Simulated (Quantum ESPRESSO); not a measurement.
# Angle-resolved view of bilayer T-SnS2, part 2 of 12

Wanted: the bands by layer, the work function or ionisation potential, and valence spectra of bilayer T-SnS2.

Quantum ESPRESSO 7.5; DFT, PBEsol, plane waves, ultrasoft GBRV pseudopotentials, scalar-relativistic (the session's first sound run).

So far, gap on the k-mesh (eV): step 2 (the crystal that the slab is cut from) 1.33.

### Step 3. Relaxing the atoms

System of this step: SnS2. The cell holds 6 atoms: 4 S and 2 Sn. Cell: a = 3.676 Å, b = 3.676 Å, c = 24.092 Å, α = 90.0°, β = 90.0°, γ = 120.0°. It derives from SnS2. How the cell was made: sheets cut from a layered crystal; 2 sheets. Regions: L1, 1 atom (1 S); L2, 1 atom (1 Sn); L3, 1 atom (1 S); rest, 3 atoms (2 S and 1 Sn). Vacuum lies along c.

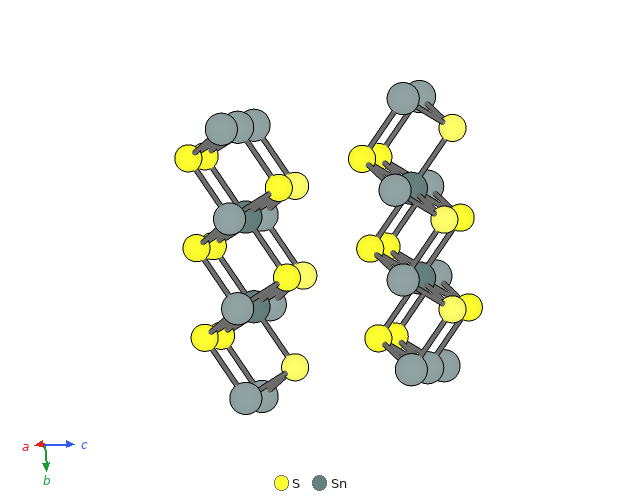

The cell of this step (sulfur yellow, tin teal). 1×2×1 cells are drawn. Some periodic images of atoms are drawn too.

Levels and vacuum steps follow bond lengths, so the atoms are relaxed first. A dispersion term is on, which sets the spacing of the sheets.

Contents of relax.in:

```
&control
  calculation = 'vc-relax'
  prefix = 'pes'
  outdir = './tmp'
  pseudo_dir = './pp'
  tprnfor = .true.
  nstep = 45
  forc_conv_thr = 0.00117
/
&system
  ibrav = 0
  nat = 6
  ntyp = 2
  ecutwfc = 40.0
  ecutrho = 200.0
  occupations = 'smearing'
  nbnd = 34
  smearing = 'fd'
  degauss = 0.00147
  vdw_corr = 'dft-d3'
  dftd3_version = 4
/
&electrons
  conv_thr = 6e-09
  mixing_beta = 0.3
  electron_maxstep = 120
  mixing_mode = 'local-TF'
/
&ions
/
&cell
  cell_dofree = '2Dxy'
/
ATOMIC_SPECIES
S 32.0600 s_pbesol_v1.4.uspp.F.UPF
Sn 118.7100 sn_pbesol_v1.4.uspp.F.UPF
CELL_PARAMETERS angstrom
 3.675846880 0.000000000 0.000000000
 -1.837923440 3.183376779 0.000000000
 0.000000000 0.000000000 24.091538592
ATOMIC_POSITIONS crystal
S 0.333333333 0.666666667 0.688687380
Sn 0.666666667 0.333333333 0.628049572
S 0.000000000 0.000000000 0.567397315
S 0.666666667 0.333333333 0.432602685
Sn 0.333333333 0.666666667 0.371964877
S 0.000000000 0.000000000 0.311312620
K_POINTS automatic
6 6 1 0 0 0
```

Command:

```sh
> OMP_NUM_THREADS=1 mpirun -n 8 pw.x -nk 4 -in relax.in > relax.out
```

Log:

```text
[banner, memory and clock lines left out]
Program PWSCF v.7.5 starts

          URL

     Message from routine setup:
     using ibrav=0 with symmetry is DISCOURAGED, use correct ibrav instead

     bravais-lattice index     =            0
     lattice parameter (alat)  =       6.9463  a.u.
     unit-cell volume          =    1902.4208 (a.u.)^3
     number of atoms/cell      =            6
     number of atomic types    =            2
     number of electrons       =        52.00
     number of Kohn-Sham states=           34
     kinetic-energy cutoff     =      40.0000  Ry
     charge density cutoff     =     200.0000  Ry
     scf convergence threshold =      6.0E-09
     mixing beta               =       0.3000
     number of iterations used =            8  local-TF  mixing
     energy convergence thresh.=      1.0E-04
     force convergence thresh. =      1.2E-03
     press convergence thresh. =      5.0E-01
     Exchange-correlation= SLA  PW   PSX  PSC
                           (   1   4  10   8   0   0   0)
     nstep                     =           45

     celldm(1)=   6.946344  celldm(2)=   0.000000  celldm(3)=   0.000000
     celldm(4)=   0.000000  celldm(5)=   0.000000  celldm(6)=   0.000000

     crystal axes: (cart. coord. in units of alat)
               a(1) = (   1.000000   0.000000   0.000000 )
               a(2) = (  -0.500000   0.866025   0.000000 )
               a(3) = (   0.000000   0.000000   6.554010 )

     reciprocal axes: (cart. coord. in units 2 pi/alat)
               b(1) = (  1.000000  0.577350 -0.000000 )
               b(2) = (  0.000000  1.154701  0.000000 )
               b(3) = (  0.000000 -0.000000  0.152578 )

     PseudoPot. # 1 for S  read from file:
     ./pp/s_pbesol_v1.4.uspp.F.UPF
     Pseudo is Ultrasoft + core correction, Zval =  6.0
     Generated by new atomic code, or converted to UPF format
     Using radial grid of  907 points,  6 beta functions with:
                l(1) =   0
                l(2) =   0
                l(3) =   1
                l(4) =   1
                l(5) =   2
                l(6) =   2
     Q(r) pseudized with  8 coefficients,  rinner =    1.300   1.300   1.300
                                                       1.300   1.300

     PseudoPot. # 2 for Sn read from file:
     ./pp/sn_pbesol_v1.4.uspp.F.UPF
     Pseudo is Ultrasoft + core correction, Zval = 14.0
     Generated by new atomic code, or converted to UPF format
     Using radial grid of  891 points,  6 beta functions with:
                l(1) =   0
                l(2) =   0
                l(3) =   1
                l(4) =   1
                l(5) =   2
                l(6) =   2
     Q(r) pseudized with  8 coefficients,  rinner =    1.350   1.350   1.350
                                                       1.350   1.350

     atomic species   valence    mass     pseudopotential
     S                 6.00    32.06000     S ( 1.00)
     Sn               14.00   118.71000     Sn( 1.00)

      6 Sym. Ops. (no inversion) found

   Cartesian axes

     site n.     atom                  positions (alat units)
         1        S      tau(   1) = (  -0.0000000   0.5773503   4.5136642  )
         2        Sn     tau(   2) = (   0.5000000   0.2886751   4.1162434  )
         3        S      tau(   3) = (   0.0000000   0.0000000   3.7187279  )
         4        S      tau(   4) = (   0.5000000   0.2886751   2.8352825  )
         5        Sn     tau(   5) = (  -0.0000000   0.5773503   2.4378617  )
         6        S      tau(   6) = (   0.0000000   0.0000000   2.0403461  )

     DFT-D3 Dispersion Correction (3-body terms):
       Reference C6 values for interpolation:

         atom   Coordination number   C6
         S          0.000           268.01
         S          0.995           261.99
         S          1.990           251.62
         Sn         0.000          1255.14
         Sn         0.951          1084.09
         Sn         1.950          1010.83
         Sn         2.926           818.29
         Sn         3.912           672.20

       Values used:

         atom   Coordination number  R0_AB[au]  C6      C8
         S          3.016            3.128    251.62  12327.26
         Sn         6.948            3.957    672.20  84369.06
         S          3.047            3.128    251.62  12327.26
         S          3.048            3.128    251.62  12327.26
         Sn         6.948            3.957    672.20  84369.06
         S          3.016            3.128    251.62  12327.26

         Molecular C6 ( Ry / a.u.^6 ) =     13276.96

     number of k points=     7  Fermi-Dirac smearing, width (Ry)=  0.0015
                       cart. coord. in units 2pi/alat
        k(    1) = (   0.0000000   0.0000000   0.0000000), wk =   0.0555556
        k(    2) = (   0.0000000   0.1924501   0.0000000), wk =   0.3333333
        k(    3) = (   0.0000000   0.3849002   0.0000000), wk =   0.3333333
        k(    4) = (   0.0000000  -0.5773503   0.0000000), wk =   0.1666667
        k(    5) = (   0.1666667   0.2886751   0.0000000), wk =   0.3333333
        k(    6) = (   0.1666667   0.4811252   0.0000000), wk =   0.6666667
        k(    7) = (   0.3333333   0.5773503   0.0000000), wk =   0.1111111

     Dense  grid:    90913 G-vectors     FFT dimensions: (  32,  32, 216)

     Smooth grid:    64707 G-vectors     FFT dimensions: (  27,  27, 192)

     Initial potential from superposition of free atoms

     starting charge      49.9998, renormalised to      52.0000

     negative rho (up, down):  1.880E-04 0.000E+00
     Starting wfcs are   34 randomized atomic wfcs

     per-process dynamical memory:    76.4 Mb

     Self-consistent Calculation

     iteration #  1     ecut=    40.00 Ry     beta= 0.30
     Davidson diagonalization with overlap
     ethr =  1.00E-02,  avg # of iterations =  3.1

     negative rho (up, down):  1.539E-05 0.000E+00

     total energy              =    -414.36889981 Ry
     estimated scf accuracy    <       1.04548954 Ry

     iteration #  2     ecut=    40.00 Ry     beta= 0.30
     Davidson diagonalization with overlap
     ethr =  2.01E-03,  avg # of iterations =  1.3

     negative rho (up, down):  1.442E-04 0.000E+00

     total energy              =    -413.99195694 Ry
     estimated scf accuracy    <       0.67979014 Ry

     iteration #  3     ecut=    40.00 Ry     beta= 0.30
     Davidson diagonalization with overlap
     ethr =  1.31E-03,  avg # of iterations =  2.0

     negative rho (up, down):  4.626E-04 0.000E+00

     total energy              =    -414.13631007 Ry
     estimated scf accuracy    <       0.02115833 Ry

[...]
Energy error            =      2.8E-04 Ry
     Gradient error          =      7.9E-03 Ry/Bohr
     Cell gradient error     =      2.6E+00 kbar

     number of scf cycles    =  14
     number of bfgs steps    =  13

     enthalpy           old  =    -414.1393957972 Ry
     enthalpy           new  =    -414.1396752685 Ry

     CASE: enthalpy          _new < enthalpy          _old

     new trust radius        =       0.0681421478 bohr
     new conv_thr            =       0.0000000002 Ry

     new unit-cell volume =   1842.11009 a.u.^3 (   272.97255 Ang^3 )
     density =      2.22437 g/cm^3

CELL_PARAMETERS (angstrom)
   3.617111577   0.000000000   0.000000000
  -1.808555788   3.132510514   0.000000000
   0.000000000   0.000000000  24.091538592

ATOMIC_POSITIONS (crystal)
[...]
Sn               0.3333333330        0.6666666670        0.3764787575
S               -0.0000000000       -0.0000000000        0.3142284283

     XML data file
     NEW-OLD atomic charge density approx. for the potential
     New effective cutoffs (rho, wfc):  206.48   41.29

[...]
per-process dynamical memory:    98.5 Mb

     Self-consistent Calculation

[...]
total energy              =    -414.14008674 Ry
[...]
iteration # 17     ecut=    40.00 Ry     beta= 0.30
     Davidson diagonalization with overlap
     ethr =  2.65E-12,  avg # of iterations =  1.3

     negative rho (up, down):  4.529E-05 0.000E+00

     total energy              =    -414.14008674 Ry
     estimated scf accuracy    <          7.2E-10 Ry

     iteration # 18     ecut=    40.00 Ry     beta= 0.30
     Davidson diagonalization with overlap
     ethr =  1.39E-12,  avg # of iterations =  2.0

     negative rho (up, down):  4.466E-05 0.000E+00

     total energy              =    -414.14008674 Ry
     estimated scf accuracy    <          3.0E-10 Ry

     iteration # 19     ecut=    40.00 Ry     beta= 0.30
     Davidson diagonalization with overlap
     ethr =  5.78E-13,  avg # of iterations =  2.0

     negative rho (up, down):  4.375E-05 0.000E+00

     End of self-consistent calculation

          k = 0.0000 0.0000 0.0000 (  8005 PWs)   bands (ev):

[...]
5.2936   5.2936

          k =-0.0000 0.1956 0.0000 (  8044 PWs)   bands (ev):

[...]
5.7939   5.8831

          k =-0.0000 0.3912 0.0000 (  8126 PWs)   bands (ev):

[...]
6.1928   6.4816

          k = 0.0000-0.5867 0.0000 (  8106 PWs)   bands (ev):

[...]
5.9730   6.1345

          k = 0.1694 0.2934 0.0000 (  8137 PWs)   bands (ev):

[...]
6.1141   6.3739

          k = 0.1694 0.4889 0.0000 (  8156 PWs)   bands (ev):

   -21.0217 -21.0094 -20.9421 -20.9296 -20.9179 -20.9053 -20.8737 -20.8612
   -20.8523 -20.8397 -12.0089 -11.9482 -11.2411 -11.1766  -6.9116  -6.8741
    -4.4531  -4.3412  -3.3261  -3.2620  -2.6150  -2.5392  -1.3758  -1.0710
    -0.7241  -0.5657   2.1018   2.2427   5.1470   5.4452   5.7337   5.9866
     6.3458   6.5058

          k = 0.3387 0.5867 0.0000 (  8157 PWs)   bands (ev):

   -20.9842 -20.9842 -20.9718 -20.9717 -20.8908 -20.8908 -20.8783 -20.8783
   -20.8579 -20.8452 -11.3633 -11.3541 -11.3386 -11.3290  -7.2395  -7.2279
    -4.0682  -3.9736  -3.9522  -3.8083  -3.5144  -3.5111  -1.2696  -1.0350
    -1.0103  -0.7373   2.3269   2.3781   5.3464   5.6202   5.6688   6.1422
     7.3593   7.3707

     the Fermi energy is     0.3666 ev

!    total energy              =    -414.14008674 Ry
     estimated scf accuracy    <          1.4E-10 Ry
     smearing contrib. (-TS)   =      -0.00000000 Ry
     internal energy E=F+TS    =    -414.14008674 Ry

     The total energy is F=E-TS. E is the sum of the following terms:
     one-electron contribution =   -2045.98862502 Ry
     hartree contribution      =    1040.45139158 Ry
     xc contribution           =    -118.69042856 Ry
     ewald contribution        =     710.18619394 Ry
     DFT-D3 Dispersion         =      -0.09861868 Ry

     convergence has been achieved in  19 iterations

     negative rho (up, down):  4.375E-05 0.000E+00

     Forces acting on atoms (cartesian axes, Ry/au):

     atom    1 type  1   force =     0.00000000   -0.00000000   -0.00900672
     atom    2 type  2   force =     0.00000000    0.00000000   -0.00146736
     atom    3 type  1   force =     0.00000000    0.00000000    0.00650567
     atom    4 type  1   force =    -0.00000000    0.00000000   -0.00609835
     atom    5 type  2   force =     0.00000000   -0.00000000    0.00151369
     atom    6 type  1   force =     0.00000000    0.00000000    0.00855306

     Total force =     0.015435     Total SCF correction =     0.000026

     Computing stress (Cartesian axis) and pressure

     negative rho (up, down):  4.375E-05 0.000E+00
          total   stress  (Ry/bohr**3)                   (kbar)     P=       -5.86
  -0.00002265  -0.00000000   0.00000000           -3.33       -0.00        0.00
  -0.00000000  -0.00002265   0.00000000           -0.00       -3.33        0.00
   0.00000000   0.00000000  -0.00007417            0.00        0.00      -10.91

     Energy error            =      4.1E-04 Ry
     Gradient error          =      9.0E-03 Ry/Bohr
     Cell gradient error     =      3.3E+00 kbar

     number of scf cycles    =  15
     number of bfgs steps    =  14

     enthalpy           old  =    -414.1396752685 Ry
     enthalpy           new  =    -414.1400867413 Ry

     CASE: enthalpy          _new < enthalpy          _old

     new trust radius        =       0.1022132217 bohr
     new conv_thr            =       0.0000000002 Ry

     new unit-cell volume =   1845.76433 a.u.^3 (   273.51405 Ang^3 )
     density =      2.21997 g/cm^3

CELL_PARAMETERS (angstrom)
   3.620697478  -0.000000000   0.000000000
  -1.810348739   3.135615996   0.000000000
   0.000000000   0.000000000  24.091538592

ATOMIC_POSITIONS (crystal)
S                0.3333333330        0.6666666670        0.6835967425
Sn               0.6666666670        0.3333333330        0.6213337701
S               -0.0000000000       -0.0000000000        0.5590066841
S                0.6666666670        0.3333333330        0.4409660772
Sn               0.3333333330        0.6666666670        0.3786897712
S               -0.0000000000       -0.0000000000        0.3164214040

     XML data file
     NEW-OLD atomic charge density approx. for the potential
     New effective cutoffs (rho, wfc):  206.07   41.21

     negative rho (up, down):  2.347E-04 0.000E+00

     per-process dynamical memory:    98.5 Mb

     Self-consistent Calculation

     iteration #  1     ecut=    40.00 Ry     beta= 0.30
     Davidson diagonalization with overlap
     ethr =  1.00E-06,  avg # of iterations = 14.7

     negative rho (up, down):  3.976E-05 0.000E+00

     total energy              =    -414.14456164 Ry
     estimated scf accuracy    <       0.06046909 Ry

     iteration #  2     ecut=    40.00 Ry     beta= 0.30
     Davidson diagonalization with overlap
     ethr =  1.16E-04,  avg # of iterations =  1.0

     negative rho (up, down):  1.971E-06 0.000E+00

     total energy              =    -414.13805893 Ry
     estimated scf accuracy    <       0.03762727 Ry

     iteration #  3     ecut=    40.00 Ry     beta= 0.30
     Davidson diagonalization with overlap
     ethr =  7.24E-05,  avg # of iterations =  1.6

     total energy              =    -414.14041666 Ry
     estimated scf accuracy    <       0.00213845 Ry

     iteration #  4     ecut=    40.00 Ry     beta= 0.30
     Davidson diagonalization with overlap
     ethr =  4.11E-06,  avg # of iterations =  4.7

     total energy              =    -414.14058754 Ry
     estimated scf accuracy    <       0.00051371 Ry

     iteration #  5     ecut=    40.00 Ry     beta= 0.30
     Davidson diagonalization with overlap
     ethr =  9.88E-07,  avg # of iterations =  4.4

     total energy              =    -414.14063213 Ry
     estimated scf accuracy    <       0.00019778 Ry

     it
```

It took 4.6 min on 8 MPI ranks of Arm Neoverse V2, shared host.

The steps of the relaxation:

```csv
step,energy less that of the first step (eV),largest force (eV/Å),volume (Å³)
1,0.0000,0.0666,281.91
2,-0.0086,0.0926,280.73
3,-0.0168,0.1130,279.44
4,-0.0268,0.1332,277.52
5,-0.0366,0.1485,274.63
6,-0.0405,0.1358,272.03
7,-0.0416,0.1088,271.65
8,-0.0426,0.0715,271.58
9,-0.0437,0.0690,271.68
10,-0.0444,0.1010,271.83
11,-0.0452,0.1250,271.98
12,-0.0467,0.1495,272.15
13,-0.0491,0.1754,272.35
14,-0.0529,0.2028,272.61
15,-0.0585,0.2316,272.97
16,-0.0666,0.2536,273.51
17,-0.0745,0.2492,274.26
18,-0.0794,0.1887,274.68
19,-0.0852,0.0394,274.62
20,-0.0857,0.0061,274.04
21,-0.0841,0.0064,274.04
```

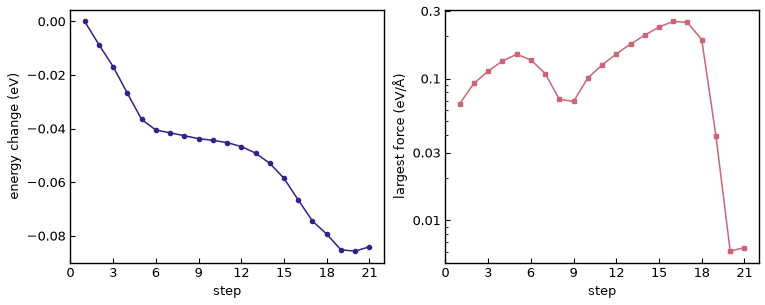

Energy and largest force along the relaxation.

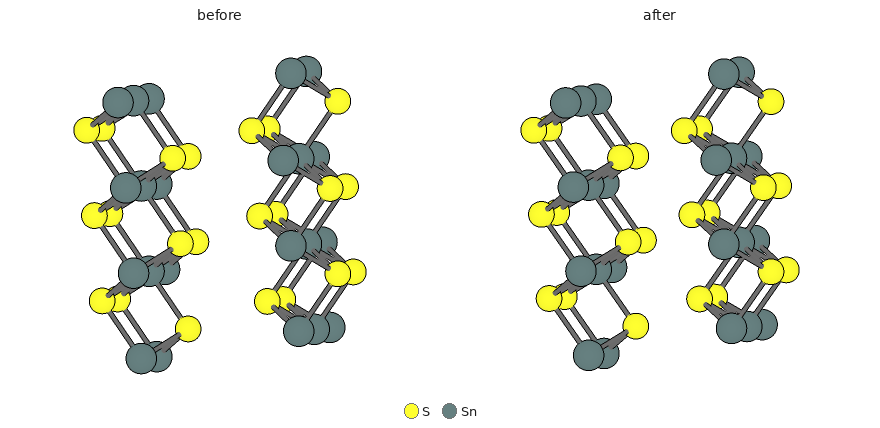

Before and after, at one scale.

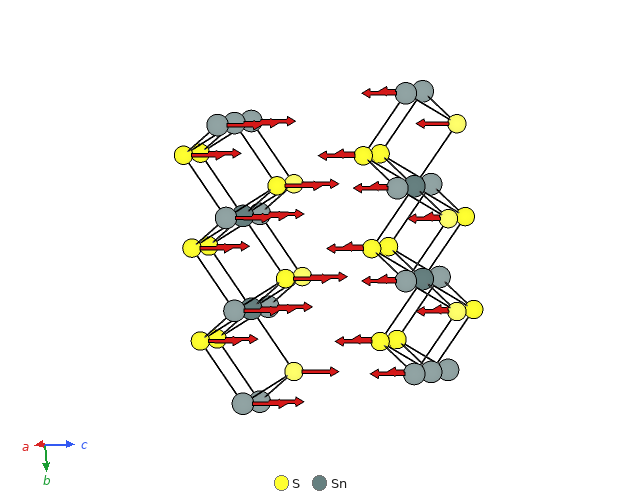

Displacements in the relaxation, exaggerated, measured against the changing cell; the longest in the cell stands for 0.29 Å. 1×2×1 cells are drawn. Some periodic images of atoms are drawn too.

```csv
cell as run,before,after,change
a (Å),3.676,3.624,-1.4 %
b (Å),3.676,3.624,-1.4 %
```

The atoms that moved most (Å, along periodic axes as changes of fractional coordinates times the final cell, across vacuum about the mean position):

```csv
atom,dx,dy,dz,length
S3,0.000,0.000,-0.290,0.290
S4,0.000,0.000,0.290,0.290
Sn5,0.000,0.000,0.275,0.275
Sn2,0.000,0.000,-0.273,0.273
S1,0.000,0.000,-0.259,0.259
S6,0.000,0.000,0.258,0.258
```

Final coordinates:

```xyz
6
Lattice="3.6242 0.0000 0.0000 -1.8121 3.1386 0.0000 0.0000 0.0000 24.0915" Properties=species:S:1:pos:R:3
S     0.0000    2.0924   16.3329
Sn    1.8121    1.0462   14.8574
S     0.0000    0.0000   13.3791
S     1.8121    1.0462   10.7119
Sn    0.0000    2.0924    9.2357
S     0.0000    0.0000    7.7580
```

This step gave:

* free energy: -5634.6885 eV
* Fermi energy: 0.3920 eV
* pressure: -0.002 GPa
* gap on the k-mesh: 1.353 eV

The relaxation ends with a largest force of 0.0064 eV/Å.

[end of part 2 of 12]

[Logs are printed without paths, hosts, clocks, repeated set-up lines and the standing remarks that a program may print on its own settings, such as how far it seeks lower states.]

[Hosts, paths, dates, database ids (printed as entryN), source tags and the programs' standing remarks are cut or masked in the printed files.]

[Maps of the electrostatic potential energy from the unnamed code leave out the sawtooth potential of an applied field or a dipole correction, so their vacuum need not be flat; work functions include it.]
